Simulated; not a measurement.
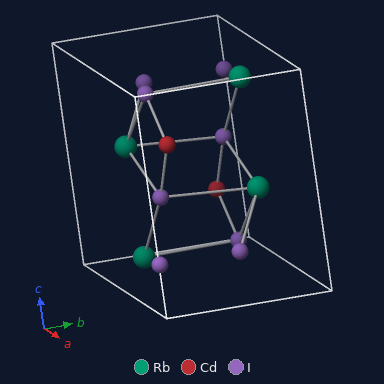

System: Rb₂CdI₄, space group P2_1/m (No. 11). The picture shows the cell.

Starting cell:
```xyz
14
Lattice="8.2635 0.0000 0.0266 0.0000 8.3653 0.0000 -3.1939 0.0000 9.5911" Properties=species:S:1:pos:R:3 pbc="T T T"
Rb    0.0543    2.0913    5.3333
Rb    5.0152    6.2740    4.2844
Rb    1.8994    2.0913    0.6259
Rb    3.1701    6.2740    8.9918
Cd    4.1724    2.0913    6.7190
Cd    0.8972    6.2740    2.8987
I     3.5309    2.0913    3.9989
I     1.5387    6.2740    5.6188
I     7.4524    0.0641    2.3348
I    -2.3829    8.3012    7.2829
I    -2.3829    4.2468    7.2829
I     7.4524    4.1185    2.3348
I     1.9950    2.0913    8.4657
I     3.0746    6.2740    1.1520
```

Computed with an electronic-structure code: Born effective charges by linear response at the zone centre, in units of the proton charge, Cartesian axes of the given cell; DFT, r2SCAN, plane waves, PAW. Level: r2SCAN, no spin polarisation.

periodic directions 3; potentials PAW; wave cutoff 500 eV; k mesh 4×4×2.

Describe the result: the mean Born effective charge of each atom. The cases: Rb 1; Rb 2; Rb 3; Rb 4; Cd 1; Cd 2; I 1; I 2; I 3; I 4; I 5; I 6; I 7; I 8.

Cd 1 and Cd 2 share the largest size, 1.87 e, and the charges add up to 0.00 e. I 1 and I 2 are equally anisotropic; for I 1: its diagonal components run from −1.56 to −0.80 e.

```
atom  mean Born effective charge (e)  Born charge xx (e)  Born charge zz (e)
Rb 1                            1.18               1.284               1.096
Rb 2                            1.18               1.284               1.096
Rb 3                            1.29               1.217               1.451
Rb 4                            1.29               1.217               1.451
Cd 1                            1.87               1.864               1.898
Cd 2                            1.87               1.864               1.898
 I 1                           -1.09              -0.922              -1.558
 I 2                           -1.09              -0.922              -1.558
 I 3                           -1.06              -1.005              -0.884
 I 4                           -1.06              -1.005              -0.884
 I 5                           -1.06              -1.005              -0.884
 I 6                           -1.06              -1.005              -0.884
 I 7                           -1.11              -1.433              -1.119
 I 8                           -1.11              -1.433              -1.119
```

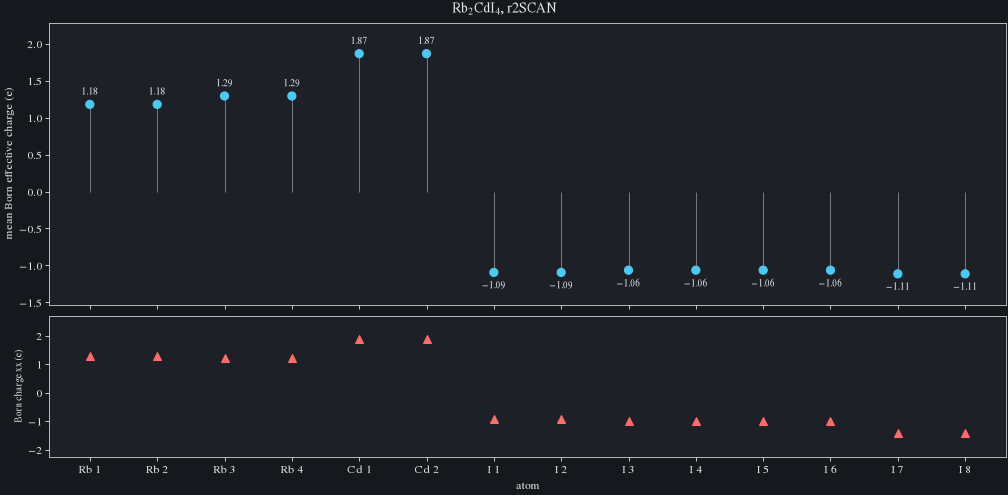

Keep in mind: empty bands loosely converged; reference bands not vouched for.

Run time: the run behind this (14 atoms in its input) needed 5.3 min on one NVIDIA H100 GPU, with 2 threads of AMD EPYC 7R13 (Zen 3). The host was shared, and the program was a development build.
